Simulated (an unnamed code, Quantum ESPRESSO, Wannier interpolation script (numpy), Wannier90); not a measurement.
# SnSb: spin Hall conductivity from Wannier functions, part 2 of 2

Wanted: a Wannier model of SnSb with spin–orbit coupling and its spin Hall conductivity.

Quantum ESPRESSO and Wannier90; PBE, plane waves, spinors with spin–orbit coupling; Wannier interpolation.

So far. Step 2 (Self-consistent run): The run, held to time reversal, converged; its Fermi energy lies at 10.34 eV on this program's zero.

**7. Check of the interpolation**

Level of this step: PBE plane-wave DFT on spinors with spin-orbit coupling, PseudoDojo norm-conserving fully relativistic potentials; Wannier interpolation (Wannier90).

Before any sum the model is held against the path.

The input, w.win:

```
(the same file with)
geninterp = true
```

The run is started by

```
> OMP_NUM_THREADS=1 postw90.x w > geninterp.out
```

The log of the run:

```text
[excerpt: banners, tables of k-points and intermediate centres left out]
                                    SYSTEM
                                    ------
                              Lattice Vectors (Ang)
                    a_1     3.099846   0.000000   0.000000
                    a_2     0.000000   3.099846   0.000000
                    a_3     0.000000   0.000000   6.062157
                   Unit Cell Volume:      58.25156  (Ang^3)
                        Reciprocal-Space Vectors (Ang^-1)
                    b_1     2.026934   0.000000   0.000000
                    b_2     0.000000   2.026934   0.000000
                    b_3     0.000000   0.000000   1.036460
 *----------------------------------------------------------------------------*
 |   Site       Fractional Coordinate          Cartesian Coordinate (Ang)     |
 +----------------------------------------------------------------------------+
 | sn   1   0.00000   0.00000   0.00000   |    0.00000   0.00000   0.00000    |
 | sb   1   0.00000   0.00000   0.50000   |    0.00000   0.00000   3.03108    |
 *----------------------------------------------------------------------------*
 *-------------------------------- POSTW90 -----------------------------------*
 |  Number of Wannier Functions               :                16             |
 |  Number of electrons per state             :                 1             |
 |  Scissor shift applied to conduction bands :             0.000             |
 |  Number of valence bands                   :       not defined             |
 |  Fermi energy (eV)                         :             0.000             |
 |  Output verbosity (1=low, 5=high)          :                 1             |
 |  Timing Level (1=low, 5=high)              :                 1             |
[... cut ...]
 *----------------------------------------------------------------------------*
 *----------------------------------------------------------------------------*
 *------------------------Generic Band Interpolation--------------------------*
 |  Compute Properties at given k-points      :                 T             |
 |  Calculate band gradients                  :                 F             |
 |  Write data into a single file             :                 T             |
 *----------------------------------------------------------------------------*
 *---------------------------------- K-MESH ----------------------------------*
 +----------------------------------------------------------------------------+
 |                    Distance to Nearest-Neighbour Shells                    |
 |                    ------------------------------------                    |
 |          Shell             Distance (Ang^-1)          Multiplicity         |
 |          -----             -----------------          ------------         |
 +----------------------------------------------------------------------------+
 | The b-vectors are chosen automatically                                     |
 | The following shells are used:                       1,  2                 |
 +----------------------------------------------------------------------------+
 |                        Shell   # Nearest-Neighbours                        |
 |                        -----   --------------------                        |
 |                          1               2                                 |
 |                          2               4                                 |
 +----------------------------------------------------------------------------+
 | Completeness relation is fully satisfied [Eq. (B1), PRB 56, 12847 (1997)]  |
 +----------------------------------------------------------------------------+
 |                  b_k Vectors (Ang^-1) and Weights (Ang^2)                  |
 |                  ----------------------------------------                  |
 |            No.         b_k(x)      b_k(y)      b_k(z)        w_b           |
 |            ---        --------------------------------     --------        |
 +----------------------------------------------------------------------------+
 |                           b_k Directions (Ang^-1)                          |
 |                           -----------------------                          |
 |            No.           x           y           z                         |
 |            ---        --------------------------------                     |
 +----------------------------------------------------------------------------+
 Reading restart information from file w.chk :
 written on   at 22:41:10 ... done
 *---------------------------------------------------------------------------*
 |                      Generic Band Interpolation routines                  |
 *---------------------------------------------------------------------------*
 |                                All done.                                  |
 *---------------------------------------------------------------------------*
 *===========================================================================*
 *===========================================================================*
 All done: postw90 exiting
```

On 1 MPI rank of Arm Neoverse V2, shared host.

Wannier model against the run's bands. Electronic bands along the path, in eV, zero at the Fermi level; # counts the bands kept:

| point | #5 | #6 | #7 | #8 | #9 | #10 | #11 | #12 |
| --- | --- | --- | --- | --- | --- | --- | --- | --- |
| Γ | 3.38 | 3.38 | 4.10 | 4.10 | 4.92 | 4.92 | 6.57 | 6.57 |
| X | -3.21 | -3.21 | -2.23 | -2.23 | 1.82 | 1.82 | 5.73 | 5.73 |
| M | -2.28 | -2.28 | -1.88 | -1.88 | -1.44 | -1.44 | -1.01 | -1.01 |
| Γ | 3.38 | 3.38 | 4.10 | 4.10 | 4.92 | 4.92 | 6.57 | 6.57 |
| Z | -0.81 | -0.81 | 3.85 | 3.85 | 4.50 | 4.50 | 5.72 | 5.72 |
| R | -3.30 | -3.30 | 0.89 | 0.89 | 1.58 | 1.58 | 6.57 | 6.57 |

The same for DFT:

| point | #5 | #6 | #7 | #8 | #9 | #10 | #11 | #12 |
| --- | --- | --- | --- | --- | --- | --- | --- | --- |
| Γ | 3.38 | 3.38 | 4.10 | 4.10 | 4.92 | 4.92 | 6.57 | 6.57 |
| X | -3.10 | -3.10 | -2.52 | -2.52 | 2.54 | 2.54 | 5.76 | 5.76 |
| M | -2.10 | -2.10 | -1.19 | -1.19 | -0.46 | -0.46 | -0.19 | -0.19 |
| Γ | 3.38 | 3.38 | 4.10 | 4.10 | 4.92 | 4.92 | 6.57 | 6.57 |
| Z | -0.68 | -0.68 | 3.86 | 3.86 | 4.51 | 4.51 | 5.73 | 5.73 |
| R | -3.67 | -3.67 | 1.04 | 1.04 | 1.81 | 1.81 | 5.77 | 5.77 |

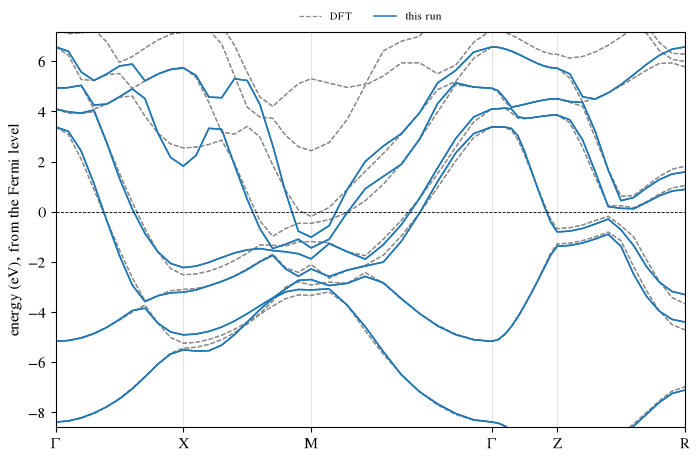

Electronic bands along the path; dashed: DFT.

Numbers from this step:

```yaml
miss_along_the_path_near_the_fermi_energy_r_m_s: 0.2313 eV
miss_along_the_path_near_the_fermi_energy_largest: 0.8541 eV
```

**8. Sums over the zone**

Now the model is summed over the zone. Several meshes show the convergence; the finer ones use the symmetry of the state to skip equivalent points.

A script takes Wannier90's subspace and gauge as they are, with no iterations of its own, and reads the exact spin matrices. Pairs of states closer than 0.02 eV are damped in the spin and orbital sums (the key broadening serves the optics alone). Meshes are rounded to multiples of the Wannier mesh, and the results are averaged over the point group, which imposes its zeros and equalities. 

The input, berry.in:

```
seed = w
model = wannier90
reduce_mesh = true
fermi_energy = 10.34327
temperature = 300
threads = 2
electrons = 9
meshes = 30 30 18  65 65 39  95 95 57
outer_window = -1.71 19.28
frozen_window = -1.71 13.29
broadening = 0.05
```

The run is started by

```
> python berry.py berry.in
```

The log of the run:

```text
Wannier interpolation of Berry-phase quantities

 bands 26, functions 16, k-points 75 (5 5 3), neighbours 6
 states in the outer window: 16 to 24; frozen: 6 to 14
 subspace: Omega_I = 28.3152 A^2 [...]; least singular value of the projections 6.05e-03; [...]; share on the trial orbitals 0.9818
 total spread 44.4324 A^2
   n      centre (A)                     spread (A^2)
   1    0.0000    0.0000    0.0000     1.7908
   2    0.0000    0.0000    0.0000     1.7908
   3    0.0000    0.0000    0.0000     2.8544
   4    0.0000    0.0000    0.0000     2.8544
   5    0.0000   -0.1033    0.0000     4.1912
   6    0.0000   -0.1033    0.0000     4.1912
[...]
sums are averaged over 32 operations of the point group (16 with time reversal)
 Fermi level of the model for 9 electrons at 300 K: 10.1846 eV (-159 meV from the typed one)
 model ready after 3 s

 anomalous Hall conductivity at the Fermi level (S/cm)
   mesh            T = 0: yz          zx          xy    |  T: yz          zx          xy       seconds   points summed
   30   30   18          0.0         0.0         0.0  |         0.0         0.0         0.0       5.0     16200
   65   65   39          0.0         0.0         0.0  |         0.0         0.0         0.0       4.5     14700
   95   95   57          0.0         0.0         0.0  |         0.0         0.0         0.0      12.3     41250
 mesh 30 30 18: spin Hall z:xy x:yz y:zx    -339.4    -220.9    -226.3; orbital    -916.4   -1037.3   -1133.0; Nernst   0.000   0.000   0.000
 mesh 65 65 39: spin Hall z:xy x:yz y:zx    -363.5    -236.8    -252.5; orbital   -1037.6   -1014.0   -1223.0; Nernst   0.000   0.000   0.000
 mesh 95 95 57: spin Hall z:xy x:yz y:zx    -359.0    -231.1    -241.2; orbital   -1010.6   -1019.6   -1193.6; Nernst   0.000   0.000   0.000
 largest part removed by the averaging on the shifted mesh 30 30 18 (noise of model and mesh): ahc 0, shc 44, ohc 62

 at the Fermi level, T = 300 K: states below 9.002, density of states 1.139 /eV a cell
[...]
plasma energies xx yy zz (eV):   10.510   10.510    8.967
[...]
spin Hall conductivity ((hbar/e) S/cm); rows current, columns field
   x         0.0        0.0        0.0
             0.0        0.0     -231.1
             0.0      241.2        0.0
   y         0.0        0.0      231.1
             0.0        0.0        0.0
          -241.2        0.0        0.0
   z         0.0     -359.0        0.0
           359.0        0.0        0.0
             0.0        0.0        0.0
 orbital (atom-centred) Hall conductivity ((hbar/e) S/cm); rows current, columns field
   x         0.0        0.0        0.0
             0.0        0.0    -1019.6
             0.0     1193.6        0.0
   y         0.0        0.0     1019.6
             0.0        0.0        0.0
         -1193.6        0.0        0.0
   z         0.0    -1010.6        0.0
          1010.6        0.0        0.0
             0.0        0.0        0.0
[...]
done after 24 s
```

The job ended after 25 s (2 threads; peak memory 0.12 GiB; 49 s of CPU time).

The model misses the run's bands near the Fermi energy by more than 50 meV r.m.s. or 400 meV, so its sums are not taken as properties.

Read from the output:

| Property | Result |
| --- | --- |
| least singular value of the projections | 0.006046 |
| miss along the path near the Fermi energy, r.m.s. | 0.2313 eV |
| miss along the path near the Fermi energy, largest | 0.8541 eV |

**9. Spin Hall conductivity by postw90**

postw90 gives one component by its own formula, as a check of size and sign.

The input, w.win:

```
(the same file with)
berry = true
berry_task = shc
shc_method = qiao
berry_kmesh = 30 30 18
shc_alpha = 1
shc_beta = 2
shc_gamma = 3
kubo_adpt_smr = false
kubo_smr_fixed_en_width = 0.1
fermi_energy_min = 9.3433
fermi_energy_max = 11.3433
fermi_energy_step = 0.1
```

The run is started by

```
> OMP_NUM_THREADS=1 mpirun -n 2 postw90.x w > shc.out
```

The log of the run:

```text
[excerpt: banners, tables of k-points and intermediate centres left out]
                                    SYSTEM
                                    ------
                              Lattice Vectors (Ang)
                    a_1     3.099846   0.000000   0.000000
                    a_2     0.000000   3.099846   0.000000
                    a_3     0.000000   0.000000   6.062157
                   Unit Cell Volume:      58.25156  (Ang^3)
                        Reciprocal-Space Vectors (Ang^-1)
                    b_1     2.026934   0.000000   0.000000
                    b_2     0.000000   2.026934   0.000000
                    b_3     0.000000   0.000000   1.036460
 *----------------------------------------------------------------------------*
 |   Site       Fractional Coordinate          Cartesian Coordinate (Ang)     |
 +----------------------------------------------------------------------------+
 | sn   1   0.00000   0.00000   0.00000   |    0.00000   0.00000   0.00000    |
 | sb   1   0.00000   0.00000   0.50000   |    0.00000   0.00000   3.03108    |
 *----------------------------------------------------------------------------*
 *-------------------------------- POSTW90 -----------------------------------*
 |  Number of Wannier Functions               :                16             |
 |  Number of electrons per state             :                 1             |
 |  Scissor shift applied to conduction bands :             0.000             |
 |  Number of valence bands                   :       not defined             |
 |  Fermi energy     :      21 steps from    9.343 to   11.343 eV             |
 |  Output verbosity (1=low, 5=high)          :                 1             |
 |  Timing Level (1=low, 5=high)              :                 1             |
[... cut ...]
 +----------------------------------------------------------------------------+
 | Completeness relation is fully satisfied [Eq. (B1), PRB 56, 12847 (1997)]  |
 +----------------------------------------------------------------------------+
 |                  b_k Vectors (Ang^-1) and Weights (Ang^2)                  |
 |                  ----------------------------------------                  |
 |            No.         b_k(x)      b_k(y)      b_k(z)        w_b           |
 |            ---        --------------------------------     --------        |
 +----------------------------------------------------------------------------+
 |                           b_k Directions (Ang^-1)                          |
 |                           -----------------------                          |
 |            No.           x           y           z                         |
 |            ---        --------------------------------                     |
 +----------------------------------------------------------------------------+
 Reading restart information from file w.chk :
 written on   at 22:41:10 ... done
 Reading overlaps from w.mmn in get_AA_R
 Reading spin matrices from w.spn in get_SS_R : Created
 Reading spin matrices from w.spn in get_SHC_R : Created
 Reading overlaps from w.mmn in get_SHC_R
 Properties calculated in module  b e r r y
   * Spin Hall Conductivity
     Qiao's SHC (Phys.Rev.B 98.214402)
     Fermi energy scan
 Calculation started
 Interpolation grid: 30 30 18
 Using fixed smearing
       fixed smearing width    0.100 eV
 Output data files related to Spin Hall conductivity:
   * w-shc-fermiscan.dat
 All done: postw90 exiting
```

Hardware: 2 MPI ranks.

T = 0 K, mesh [30, 30, 18]. Table of spin Hall conductivity, z:xy by shift of the Fermi energy, zero at the Fermi energy typed for the model:

| shift of the Fermi energy (eV) | spin Hall conductivity, z:xy ((hbar/e) S/cm) |
| --- | --- |
| -1.000 | -32.6 |
| -0.900 | -76.3 |
| -0.800 | 12.3 |
| -0.700 | -87.4 |
| -0.600 | -240 |
| -0.500 | -321 |
| -0.400 | -281 |
| -0.300 | -386 |
| -0.200 | -384 |
| -0.100 | -320 |
| 0.000 | -238 |
| 0.100 | -378 |
| 0.200 | -260 |
| 0.300 | -348 |
| 0.400 | -309 |
| 0.500 | -275 |
| 0.600 | -262 |
| 0.700 | -220 |
| 0.800 | -199 |
| 0.900 | -220 |
| 1.000 | -265 |

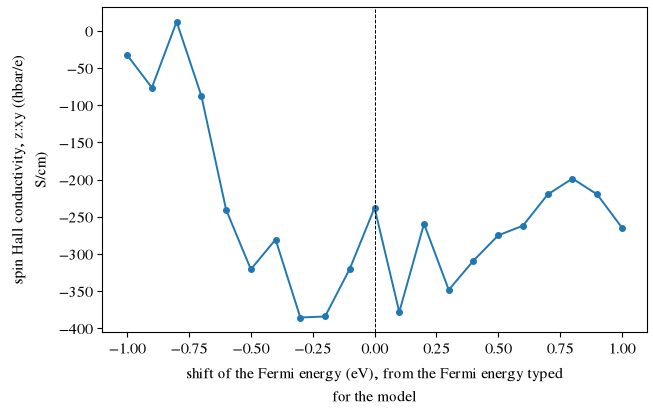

Spin Hall conductivity, z:xy against shift of the Fermi energy.

The scan is centred on the Fermi energy typed for the model. At zero temperature and on this coarse mesh it is a rough check.

**10. Results**

| Property | Result |
| --- | --- |
| Hall conductivities | none obtained |

In words: No Hall value is taken from this chain: the model missed its limits, as told above.

[Logs and program files are shortened in this print: banners, set-up blocks, solver, clock and traceback lines can be left out without a mark of their own.]

[Logs are printed without paths, hosts, clocks, repeated set-up lines and the standing remarks that a program may print on its own settings, such as how far it seeks lower states.]

[Hosts, paths, dates, database ids (printed as entryN), source tags and the programs' standing remarks are cut or masked in the printed files.]

[Where a cell is said to come from a database of computed structures, the database is the Materials Project.]

[Lattice constants of own cells that a recipe calls measured were typed without a cited source.]

[This study's Quantum ESPRESSO runs used version 7.5.]
